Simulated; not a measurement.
# K2CO3: a trial structure relaxed, part 2 of 3

Where does K2CO3 go from the start given, structure listed in a database for this formula (P6_3/mmc, No. 194)?

DFT PBE, scalar-relativistic, plane waves, PAW. Earlier steps stand in the parts before.

### Step 3. Relaxing cell and atoms

File input.yaml:

```yaml
crystal:
  lattice:
    - [5.7421280225, 0.0, 0.0]
    - [-2.8710640113, 4.9728287393, 0.0]
    - [0.0, 0.0, 6.81586195]
  atoms:
    - { symbol: K, position: [0.66666667, 0.33333333, 0.75] }
    - { symbol: K, position: [0.33333333, 0.66666667, 0.25] }
    - { symbol: K, position: [0.0, 0.0, 0.5] }
    - { symbol: K, position: [0.0, 0.0, 0.0] }
    - { symbol: C, position: [0.33333333, 0.66666667, 0.75] }
    - { symbol: C, position: [0.66666667, 0.33333333, 0.25] }
    - { symbol: O, position: [0.59379465, 0.79689733, 0.75] }
    - { symbol: O, position: [0.40620535, 0.20310267, 0.25] }
    - { symbol: O, position: [0.79689733, 0.59379465, 0.25] }
    - { symbol: O, position: [0.20310267, 0.79689733, 0.75] }
    - { symbol: O, position: [0.20310267, 0.40620535, 0.75] }
    - { symbol: O, position: [0.79689733, 0.20310267, 0.25] }
basis:
  ecutwfc: 420
kpoints:
  mp_grid: { grid: [6, 6, 4] }
hamiltonian:
  xc: pbe
scf:
  occupations: { method: gaussian, width: 0.02 }
output:
  forces: true
  stress: true
  eigenvalues: true
relax:
  adjacent_minimum: "off"
  f_tol: 0.01
  max_steps: 80
  cell: { stress_tol: 0.05 }
```

Started as:

```console
$ dft run input.yaml --threads 1 --pin off --max-ram 2560MiB --backend cpu --events-out ev --progress --plain --runs-dir out
```

Output:

```text
Warning: RAYON_NUM_THREADS=1 ignored (pool sized by the plan → 1); use --threads N
Engine: dft, aarch64-unknown-linux-gnu
Pseudopotentials: kind: paw
Pseudopotential: K, paw, valence charge 9, recommended cutoff 420 eV (normal), K.paw
Pseudopotential: C, paw, valence charge 4, recommended cutoff 420 eV (normal), C.paw
Pseudopotential: O, paw, valence charge 6, recommended cutoff 420 eV (normal), O.paw
Functional definition: PBE
  parameter kappa = 0.804
  parameter beta = 0.06672455060314922
  exchange = pbe_x(kappa = kappa, mu = beta*pi^2/3)
  correlation = pbe_c(beta = beta)
Crystal: 12 atoms, lattice volume = 194.624 Å³
Basis set: ecut = 420 eV, 3791 PW (Γ), exchange–correlation on 80×80×96 points (8 copies of the dense FFT grid, shifted against one another)
Bands: 52, of which v1, the nominal top of the filled ones, is band 40 counted from 1 (39 counted from 0)
Symmetry: 24 space group operations
Space group: P63/mmc (ITA 194), of the structure as read, at distance tolerance 5.8e-5 Å
k-points: 21 of 144
Non-local potential: K, projectors of the file, l = 0: 3, l = 1: 2, l = 2: 2
Non-local potential: C, projectors of the file, l = 0: 2, l = 1: 2, l = 2: 1
Non-local potential: O, projectors of the file, l = 0: 2, l = 1: 2, l = 2: 1
PAW form: soft (Blöchl's): semilocal exchange-correlation on the pseudo side does not see the compensation charge
PAW one-centre angular grid: K, 110 points (default); XC on 64 Gauss nodes
PAW one-centre angular grid: C, 110 points (default); XC on 64 Gauss nodes
PAW one-centre angular grid: O, 110 points (default); XC on 64 Gauss nodes
Initial density: superposition of atomic densities (neutral atoms: chi_scale 0, normalization atom), corrected by the library's trained network
Initial wavefunctions: pseudopotential atomic-orbital guess
Functional: x = pbe(κ = 0.804, μ = 0.2195149727645171), c = pbe(β = 0.06672455060314922)
SCF iter   1: F=—  HF=-10063.997346 eV  |F-HF|=—  |Δ(HF+E_count)|=         —  Δρ=1.52e-3  dr2=4.07e-3  ethr=1.77e-3  ⟨swp⟩=7.8  Hψ=5068  notcnv=0  defer=3
preconditioner: auto → Resta (q_TF=auto, 2.353 Å⁻¹)  ε∞=3.0  [insulator: Δε(μ)=3.600 eV  Ē_g=15.907 eV  σ=0.020 eV  W_gap=1.00  n_scr=40 (ndim 8)  ℏωp=22.6 eV  f_vac=0.128  D(μ)=0.00/eV (n_scr^D=0)  ε∞_Penn≈3.0]
SCF iter   2: F=—  HF=-10063.996676 eV  |F-HF|=—  |Δ(HF+E_count)|=   6.70e-4  Δρ=6.87e-4  dr2=5.44e-4  ethr=5.09e-6  ⟨swp⟩=2.3  Hψ=2209  notcnv=0  defer=144
SCF iter   3: F=—  HF=-10063.997366 eV  |F-HF|=—  |Δ(HF+E_count)|=   6.90e-4  Δρ=3.24e-4  dr2=2.00e-4  ethr=6.80e-7  ⟨swp⟩=2.3  Hψ=1335  notcnv=0  defer=144
SCF iter   4: F=—  HF=-10063.997604 eV  |F-HF|=—  |Δ(HF+E_count)|=   2.38e-4  Δρ=7.68e-5  dr2=1.13e-5  ethr=2.51e-7  ⟨swp⟩=2.5  Hψ=1703  notcnv=0  defer=144
SCF iter   5: F=—  HF=-10063.997685 eV  |F-HF|=—  |Δ(HF+E_count)|=   8.05e-5  Δρ=2.58e-5  dr2=8.75e-7  ethr=1.41e-8  ⟨swp⟩=2.0  Hψ=1579  notcnv=0  defer=144
SCF iter   6: F=-10063.997687 eV  HF=-10063.997687 eV  |F-HF|=3.07e-8  |Δ(HF+E_count)|=   2.38e-6  Δρ=4.39e-6  dr2=3.62e-8  ethr=1.25e-10  ⟨swp⟩=9.9  Hψ=5872  notcnv=0
SCF 1 converged in 6 iterations: F = -10063.997687 eV  dr2 = 3.62e-8
relax step   1: F+E_penalty+E_count = -10063.99768724 eV  Δ(F+E_penalty+E_count) = +0.000e0 eV  max|allowed force component| = 1.828e-1 eV/Å  Δτ_max = 0.0000 Å  P = +2.128 GPa  Ω = 194.624 Å³  (6 SCF iters, dr2 threshold 1.00e-7 eV, accepted)
Crystal: 12 atoms, lattice volume = 207.262 Å³
Basis set: ecut = 420 eV, 4067 PW (Γ), exchange–correlation on 80×80×96 points (8 copies of the dense FFT grid, shifted against one another)
Initial density: handed on by an earlier stage of this run
Initial wavefunctions: those handed on with the density
iter 1 solved again at ethr=6.29e-5 eV; its pass at ethr=3.10e-3 eV (dr2=5.03e-2 eV) is discarded
SCF iter   1: F=—  HF=-10064.019181 eV  |F-HF|=—  |Δ(HF+E_count)|=         —  Δρ=4.59e-3  dr2=4.64e-2  ethr=6.29e-5  ⟨swp⟩=3.0  Hψ=5204  notcnv=0
preconditioner: auto → Resta (q_TF=auto, 2.328 Å⁻¹)  ε∞=2.9  [insulator: Δε(μ)=3.381 eV  Ē_g=15.714 eV  σ=0.020 eV  W_gap=1.00  n_scr=40 (ndim 8)  ℏωp=21.9 eV  f_vac=0.162  D(μ)=0.00/eV (n_scr^D=0)  ε∞_Penn≈2.9]
SCF iter   2: F=—  HF=-10064.007333 eV  |F-HF|=—  |Δ(HF+E_count)|=   1.18e-2  Δρ=2.30e-3  dr2=1.21e-2  ethr=5.80e-5  ⟨swp⟩=3.1  Hψ=1883  notcnv=0
SCF iter   3: F=—  HF=-10064.003965 eV  |F-HF|=—  |Δ(HF+E_count)|=   3.37e-3  Δρ=4.53e-4  dr2=8.39e-4  ethr=1.51e-5  ⟨swp⟩=3.2  Hψ=1896  notcnv=0
SCF iter   4: F=—  HF=-10064.004077 eV  |F-HF|=—  |Δ(HF+E_count)|=   1.12e-4  Δρ=3.37e-4  dr2=1.72e-4  ethr=1.05e-6  ⟨swp⟩=2.0  Hψ=2025  notcnv=0
SCF iter   5: F=—  HF=-10064.004062 eV  |F-HF|=—  |Δ(HF+E_count)|=   1.44e-5  Δρ=1.14e-4  dr2=2.45e-5  ethr=2.15e-7  ⟨swp⟩=2.0  Hψ=1848  notcnv=0
SCF iter   6: F=—  HF=-10064.004070 eV  |F-HF|=—  |Δ(HF+E_count)|=   7.46e-6  Δρ=2.13e-5  dr2=1.46e-6  ethr=3.07e-8  ⟨swp⟩=2.0  Hψ=1470  notcnv=0
SCF iter   7: F=-10064.004071 eV  HF=-10064.004071 eV  |F-HF|=8.29e-8  |Δ(HF+E_count)|=   1.55e-6  Δρ=5.43e-6  dr2=7.25e-8  ethr=1.50e-9  ⟨swp⟩=7.8  Hψ=4981  notcnv=0
SCF 2 converged in 7 iterations: F = -10064.004071 eV  dr2 = 7.25e-8
relax step   2: F+E_penalty+E_count = -10064.00407141 eV  Δ(F+E_penalty+E_count) = -6.384e-3 eV  max|allowed force component| = 2.334e-1 eV/Å  Δτ_max = 0.0192 Å  P = -0.363 GPa  Ω = 207.262 Å³  energy of the carried Pulay correction = -3.112e-2 eV  (7 SCF iters, dr2 threshold 1.20e-6 eV, accepted)
Crystal: 12 atoms, lattice volume = 203.835 Å³
Basis set: ecut = 420 eV, 3995 PW (Γ), exchange–correlation on 80×80×96 points (8 copies of the dense FFT grid, shifted against one another)
iter 1 solved again at ethr=8.99e-6 eV; its pass at ethr=3.10e-3 eV (dr2=7.19e-3 eV) is discarded
SCF iter   1: F=—  HF=-10064.027097 eV  |F-HF|=—  |Δ(HF+E_count)|=         —  Δρ=2.26e-3  dr2=6.42e-3  ethr=8.99e-6  ⟨swp⟩=3.1  Hψ=5069  notcnv=0
preconditioner: auto → Resta (q_TF=auto, 2.334 Å⁻¹)  ε∞=3.0  [insulator: Δε(μ)=3.353 eV  Ē_g=15.730 eV  σ=0.020 eV  W_gap=1.00  n_scr=40 (ndim 8)  ℏωp=22.1 eV  f_vac=0.148  D(μ)=0.00/eV (n_scr^D=0)  ε∞_Penn≈3.0]
SCF iter   2: F=—  HF=-10064.025544 eV  |F-HF|=—  |Δ(HF+E_count)|=   1.55e-3  Δρ=1.01e-3  dr2=1.15e-3  ethr=8.02e-6  ⟨swp⟩=2.0  Hψ=1693  notcnv=0
SCF iter   3: F=—  HF=-10064.025433 eV  |F-HF|=—  |Δ(HF+E_count)|=   1.11e-4  Δρ=2.98e-4  dr2=1.57e-4  ethr=1.44e-6  ⟨swp⟩=2.2  Hψ=1620  notcnv=0
SCF iter   4: F=—  HF=-10064.025423 eV  |F-HF|=—  |Δ(HF+E_count)|=   1.03e-5  Δρ=1.46e-4  dr2=4.60e-5  ethr=1.97e-7  ⟨swp⟩=2.0  Hψ=1846  notcnv=0
SCF iter   5: F=—  HF=-10064.025419 eV  |F-HF|=—  |Δ(HF+E_count)|=   4.49e-6  Δρ=4.36e-5  dr2=2.17e-6  ethr=5.75e-8  ⟨swp⟩=2.0  Hψ=1846  notcnv=0
SCF iter   6: F=-10064.025421 eV  HF=-10064.025421 eV  |F-HF|=7.86e-8  |Δ(HF+E_count)|=   2.38e-6  Δρ=5.38e-6  dr2=6.73e-8  ethr=1.50e-9  ⟨swp⟩=7.7  Hψ=4976  notcnv=0
SCF 3 converged in 6 iterations: F = -10064.025421 eV  dr2 = 6.73e-8
relax step   3: F+E_penalty+E_count = -10064.02542115 eV  Δ(F+E_penalty+E_count) = -2.135e-2 eV  max|allowed force component| = 5.147e-2 eV/Å  Δτ_max = 0.0111 Å  P = +0.030 GPa  Ω = 203.835 Å³  energy of the carried Pulay correction = -2.288e-2 eV  (6 SCF iters, dr2 threshold 1.20e-6 eV, accepted)
[... 10 lines left out ...]
relax step   4: F+E_penalty+E_count = -10064.02629170 eV  Δ(F+E_penalty+E_count) = -8.706e-4 eV  max|allowed force component| = 1.547e-3 eV/Å  Δτ_max = 0.0027 Å  P = +0.011 GPa  Ω = 203.690 Å³  energy of the carried Pulay correction = -2.253e-2 eV  (5 SCF iters, dr2 threshold 1.66e-7 eV, accepted)
[... 10 lines left out ...]
relax step   5: F+E_penalty+E_count = -10064.05782725 eV  Δ(F+E_penalty+E_count) = -3.154e-2 eV  max|allowed force component| = 9.268e-5 eV/Å  Δτ_max = 0.0000 Å  P = +0.257 GPa  Ω = 203.690 Å³  stress off target by 4.48e-1 GPa  SCF on the basis re-selected at this cell (its energy is not comparable with the rows above)  (6 SCF iters)
[... 11 lines left out ...]
relax step   6: F+E_penalty+E_count = -10064.05653534 eV  Δ(F+E_penalty+E_count) = +1.292e-3 eV  max|allowed force component| = 2.302e-2 eV/Å  Δτ_max = 0.0020 Å  P = +0.030 GPa  Ω = 205.424 Å³  energy of the carried Pulay correction = -4.859e-3 eV  (5 SCF iters, dr2 threshold 5.03e-7 eV, accepted)
[... 9 lines left out ...]
relax step   7: F+E_penalty+E_count = -10064.05496087 eV  Δ(F+E_penalty+E_count) = +1.574e-3 eV  max|allowed force component| = 4.433e-3 eV/Å  Δτ_max = 0.0003 Å  P = -0.007 GPa  Ω = 206.080 Å³  energy of the carried Pulay correction = -6.750e-3 eV  (5 SCF iters, dr2 threshold 4.12e-8 eV, accepted)
[... 9 lines left out ...]
relax step   8: F+E_penalty+E_count = -10064.06233001 eV  Δ(F+E_penalty+E_count) = -7.369e-3 eV  max|allowed force component| = 4.508e-3 eV/Å  Δτ_max = 0.0000 Å  P = +0.021 GPa  Ω = 206.080 Å³  stress off target by 9.78e-2 GPa  SCF on the basis re-selected at this cell (its energy is not comparable with the rows above)  (6 SCF iters)
[... 10 lines left out ...]
relax step   9: F+E_penalty+E_count = -10064.06132812 eV  Δ(F+E_penalty+E_count) = +1.002e-3 eV  max|allowed force component| = 6.639e-4 eV/Å  Δτ_max = 0.0010 Å  P = +0.005 GPa  Ω = 206.511 Å³  energy of the carried Pulay correction = -1.255e-3 eV  (5 SCF iters, dr2 threshold 2.39e-8 eV, accepted)
iter 1 solved again at ethr=3.83e-8 eV; its pass at ethr=3.10e-3 eV (dr2=3.07e-5 eV) is discarded
SCF iter   1: F=—  HF=-10064.062296 eV  |F-HF|=—  |Δ(HF+E_count)|=         —  Δρ=5.94e-5  dr2=3.52e-7  ethr=3.83e-8  ⟨swp⟩=4.2  Hψ=8554  notcnv=0
preconditioner: auto → Resta (q_TF=auto, 2.329 Å⁻¹)  ε∞=3.0  [insulator: Δε(μ)=3.299 eV  Ē_g=15.695 eV  σ=0.020 eV  W_gap=1.00  n_scr=40 (ndim 8)  ℏωp=21.9 eV  f_vac=0.159  D(μ)=0.00/eV (n_scr^D=0)  ε∞_Penn≈3.0]
SCF iter   2: F=—  HF=-10064.062716 eV  |F-HF|=—  |Δ(HF+E_count)|=   4.20e-4  Δρ=3.03e-5  dr2=1.03e-7  ethr=4.40e-10  ⟨swp⟩=2.7  Hψ=2056  notcnv=0
SCF iter   3: F=—  HF=-10064.062782 eV  |F-HF|=—  |Δ(HF+E_count)|=   6.60e-5  Δρ=9.21e-6  dr2=1.22e-8  ethr=1.29e-10  ⟨swp⟩=2.0  Hψ=1830  notcnv=0
SCF iter   4: F=—  HF=-10064.062788 eV  |F-HF|=—  |Δ(HF+E_count)|=   6.35e-6  Δρ=8.83e-7  dr2=1.60e-9  ethr=1.53e-11  ⟨swp⟩=2.0  Hψ=1924  notcnv=0
SCF iter   5: F=—  HF=-10064.062788 eV  |F-HF|=—  |Δ(HF+E_count)|=  7.53e-10  Δρ=2.60e-7  dr2=1.81e-10  ethr=2.00e-12  ⟨swp⟩=2.0  Hψ=1816  notcnv=0
SCF iter   6: F=-10064.062788 eV  HF=-10064.062788 eV  |F-HF|=7.28e-12  |Δ(HF+E_count)|=   1.25e-9  Δρ=4.98e-8  dr2=1.05e-11  ethr=1.00e-12  ⟨swp⟩=5.1  Hψ=3865  notcnv=0
SCF 10 converged in 6 iterations: F = -10064.062788 eV  dr2 = 1.05e-11
relax step  10: F+E_penalty+E_count = -10064.06278834 eV  Δ(F+E_penalty+E_count) = -1.460e-3 eV  max|allowed force component| = 7.107e-4 eV/Å  Δτ_max = 0.0000 Å  P = +0.008 GPa  Ω = 206.511 Å³  stress off target by 2.77e-2 GPa  SCF on the basis re-selected at this cell (its energy is not comparable with the rows above)  (6 SCF iters)
basis re-selected at this cell: Δ(F+E_penalty+E_count) = -1.460e-3 eV, ΔP = +0.003 GPa vs the last step (what re-selecting the basis moved, of the pressure what is left beyond the Pulay correction that the steps carried, after the strain that the cell walked since its last selection, with what the two solves' SCF thresholds leave and, on support functions, any second-order correction that the steps lacked; it is no measure of the basis error at this ecutwfc). This SCF's stress stands 2.77e-2 GPa from its target on what of the cell is left free (relax.cell.stress_tol is 5.00e-2 GPa) and its largest allowed force component is 7.11e-4 eV/Å (relax.f_tol is 1.00e-2 eV/Å): within both
SCF converged after 6 iterations
Free energy (F): -10064.062788 eV
Harris-Foulkes:  -10064.062788 eV  (|F-HF|=7.28e-12)
Internal energy: -10064.062788 eV  (E = F + TS)
E sigma→0 (E₀):  -10064.062788 eV
Fermi energy:    5.230412 eV
--- Per-component energies (eV) ---
  E_band       = -597.425151
  E_kinetic    = 2253.261032
  E_local      = -5336.435478  (includes V_loc(G=0)·N_el)
  E_nonlocal   = 392.769698
  E_hartree    = 1890.857070
  E_xc         = -1080.494346
  E_vxc        = -1344.495229  (∫ρ·V_xc dr)
  E_paw        = -4275.282672  (= ΣΔE_a)
  E_vpaw       = -344.254286  (= ΣTr[D̂ρ^β])
  E_aug_tail   = 0.014831  (compensation charges beyond the density's cutoff)
  E_ewald      = -3908.752923
  E_smearing   = -0.000000  (= −TS)
  E_closure    = 0.000000  (closes the sum)
  Σ components = -10064.062788   (vs F -10064.062788, Δ=0.00e0)
--- Forces (eV/Å), atoms counted from 1 ---
  atom   1  K     -0.00000000     0.00000000     0.00000000
  atom   2  K      0.00000000     0.00000000     0.00000000
  atom   3  K     -0.00000000    -0.00000000     0.00000000
  atom   4  K     -0.00000000    -0.00000000     0.00000000
  atom   5  C     -0.00000000     0.00000000     0.00000000
  atom   6  C      0.00000000    -0.00000000     0.00000000
  atom   7  O      0.00061551     0.00035536     0.00000000
  atom   8  O     -0.00061551    -0.00035536     0.00000000
  atom   9  O     -0.00000000     0.00071073     0.00000000
  atom  10  O     -0.00061551     0.00035536     0.00000000
  atom  11  O      0.00000000    -0.00071073     0.00000000
  atom  12  O      0.00061551    -0.00035536     0.00000000
  max |Σ_I F_I| component: 8.13e-18 eV/Å
--- Stress (GPa, compression-positive) ---
       -0.002249      -0.000000       0.000000
       -0.000000      -0.002249       0.000000
        0.000000       0.000000       0.027660
  P = ⅓ Tr σ = 0.0077 GPa (0.077 kbar)
--- Band table (eV; the first three rows and the last of 21) ---
  k-point 0: bands = ["-25.4734", "-25.4682", "-24.9377", "-24.8933", "-17.8928", "-17.8888", "-14.7952", "-14.7952", "-14.7784", "-14.7784", "-9.1248", "-9.0820", "-8.9773", "-8.9773", "-8.9411", "-8.9411", "-8.8007", "-8.4516", "-8.4516", "-8.4378", "-8.4378", "-8.2343", "-4.0886", "-3.6511", "-2.1579", "-2.1579", "-2.1288", "-1.9754", "-1.9754", "-1.8440", "1.8266", "1.8266", "1.9347", "1.9347", "1.9826", "1.9826", "2.1108", "2.1108", "3.5284", "3.5816", "6.8792", "8.6093", "9.2719", "9.9015", "9.9015", "10.4404", "10.4853", "10.7959", "10.8215", "10.8215", "11.4410", "11.6658"]
  k-point 1: bands = ["-25.4726", "-25.4689", "-24.9313", "-24.8999", "-17.8924", "-17.8895", "-14.7927", "-14.7927", "-14.7808", "-14.7808", "-9.1176", "-9.0864", "-8.9728", "-8.9728", "-8.9473", "-8.9473", "-8.7229", "-8.4489", "-8.4489", "-8.4392", "-8.4392", "-8.3243", "-4.0192", "-3.7119", "-2.1312", "-2.1312", "-2.0996", "-2.0022", "-2.0022", "-1.9005", "1.8270", "1.8270", "1.8825", "1.8825", "2.0414", "2.0414", "2.1108", "2.1108", "3.5363", "3.5738", "7.2135", "8.5160", "9.1972", "9.7587", "9.9773", "9.9773", "10.6796", "10.6796", "10.7689", "11.2293", "11.3843", "11.3843"]
  k-point 2: bands = ["-25.4707", "-25.4707", "-24.9156", "-24.9156", "-17.8910", "-17.8910", "-14.7867", "-14.7867", "-14.7867", "-14.7867", "-9.1003", "-9.1003", "-8.9609", "-8.9609", "-8.9609", "-8.9609", "-8.5299", "-8.5299", "-8.4434", "-8.4434", "-8.4434", "-8.4434", "-3.8611", "-3.8611", "-2.0667", "-2.0667", "-2.0667", "-2.0667", "-2.0137", "-2.0137", "1.8405", "1.8405", "1.8405", "1.8405", "2.0941", "2.0941", "2.0941", "2.0941", "3.5550", "3.5550", "8.0044", "8.0044", "9.1727", "9.1727", "10.2521", "10.2521", "10.2521", "10.2521", "11.3913", "11.3913", "11.4327", "11.4327"]
  k-point 20: bands = ["-25.4685", "-25.4685", "-24.9164", "-24.9164", "-17.8972", "-17.8972", "-14.8181", "-14.8181", "-14.7861", "-14.7861", "-9.1087", "-9.1087", "-8.9319", "-8.9319", "-8.8953", "-8.8953", "-8.4720", "-8.4720", "-8.4561", "-8.4561", "-8.4530", "-8.4530", "-3.7139", "-3.7139", "-2.1992", "-2.1992", "-2.0843", "-2.0843", "-1.9323", "-1.9323", "1.4846", "1.4846", "1.7585", "1.7585", "2.0142", "2.0142", "2.0317", "2.0317", "3.2432", "3.2432", "9.0570", "9.0570", "9.5752", "9.5752", "9.7478", "9.7478", "10.2739", "10.2739", "11.3010", "11.3010", "11.6522", "11.6522"]
--- Relaxed structure (7 steps of the walk, 7 accepted, 3 SCFs on fresh bases) ---
  F+E_penalty+E_count = -10064.06278834 eV   max|allowed force component| = 7.107e-4 eV/Å   (the final SCF, on the basis selected at the relaxed cell)
  cell:  # Å, volume = 206.5110 Å³
    - [5.777638575506441, 2.9045941535244187e-11, 0.0]
    - [-2.888819287778375, 5.003581780258991, 0.0]
    - [0.0, 0.0, 7.143511345305727]
  atoms:
    - { symbol: K, position: [0.6666666666666666, 0.33333333333333337, 0.75] }
    - { symbol: K, position: [0.3333333333333333, 0.6666666666666666, 0.24999999999999997] }
    - { symbol: K, position: [1.2049603687558478e-20, -1.0492464608496926e-19, 0.49999999999999994] }
    - { symbol: K, position: [1.2049603687558412e-20, -1.0492464608496929e-19, 4.721695267881084e-37] }
    - { symbol: C, position: [0.3333333333333333, 0.6666666666666666, 0.75] }
    - { symbol: C, position: [0.6666666666666666, 0.33333333333333337, 0.24999999999999997] }
    - { symbol: O, position: [0.5933797065561188, 0.7966898532780594, 0.75] }
    - { symbol: O, position: [0.40662029344388106, 0.20331014672194048, 0.24999999999999997] }
    - { symbol: O, position: [0.7966898532780594, 0.5933797065561189, 0.24999999999999997] }
    - { symbol: O, position: [0.20331014672194048, 0.7966898532780595, 0.75] }
    - { symbol: O, position: [0.20331014672194048, 0.40662029344388095, 0.75] }
    - { symbol: O, position: [0.7966898532780595, 0.20331014672194056, 0.24999999999999997] }
```

Wall time 2.2 min (1 thread of Arm Neoverse V1, shared host); peak memory 0.5 GiB.

The steps of the relaxation:

```csv
step,E - E(step 1) (eV/cell),largest force component (eV/Å),pressure (GPa),volume (Å³)
1,0.0000,0.1828,2.13,194.62
2,-0.0064,0.2334,-0.36,207.26
3,-0.0277,0.0515,0.03,203.83
4,-0.0286,0.0015,0.01,203.69
5,-0.0601,0.0001,0.26,203.69
6,-0.0588,0.0230,0.03,205.42
7,-0.0573,0.0044,-0.01,206.08
8,-0.0646,0.0045,0.02,206.08
9,-0.0636,0.0007,0.00,206.51
10,-0.0651,0.0007,0.01,206.51
```

Step 1 is the start. Steps 5, 8, 10 each repeat the geometry before them on a plane-wave basis chosen anew, so the energy can jump there without any move.

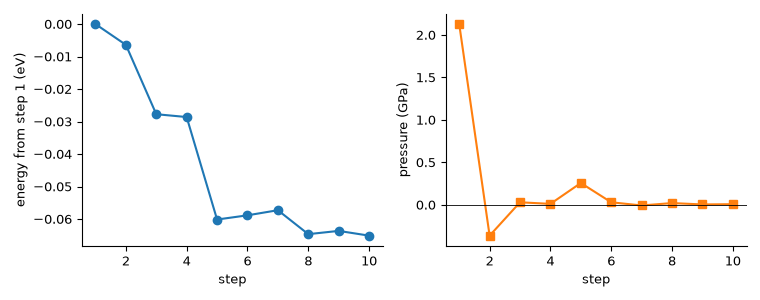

Energy and pressure along the relaxation.

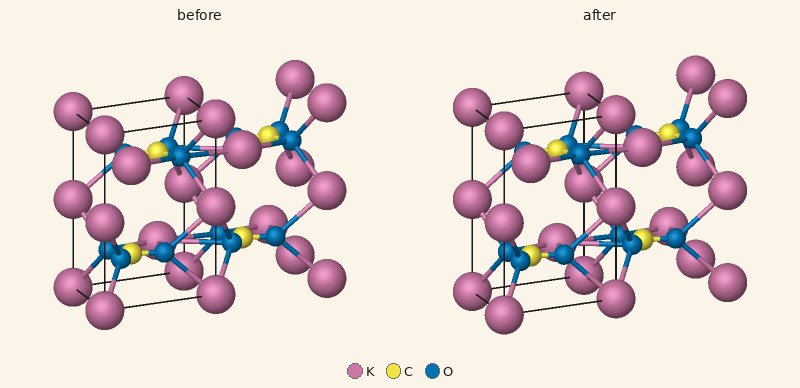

Before and after, at one scale.

|  | before | after | change |
| --- | --- | --- | --- |
| a (Å) | 5.742 | 5.778 | +0.6 % |
| b (Å) | 5.742 | 5.778 | +0.6 % |
| c (Å) | 6.816 | 7.144 | +4.8 % |
| volume (Å³/atom) | 16.22 | 17.21 | +6.1 % |
| shortest distance (Å) | 1.295 | 1.301 | +0.5 % |
| space group (0.01 Å) | P6_3/mmc | P6_3/mmc | same |

The run keeps the 24 symmetry operations of the start, so it could not have lowered the symmetry.

(Continued in part 3 of 3.)
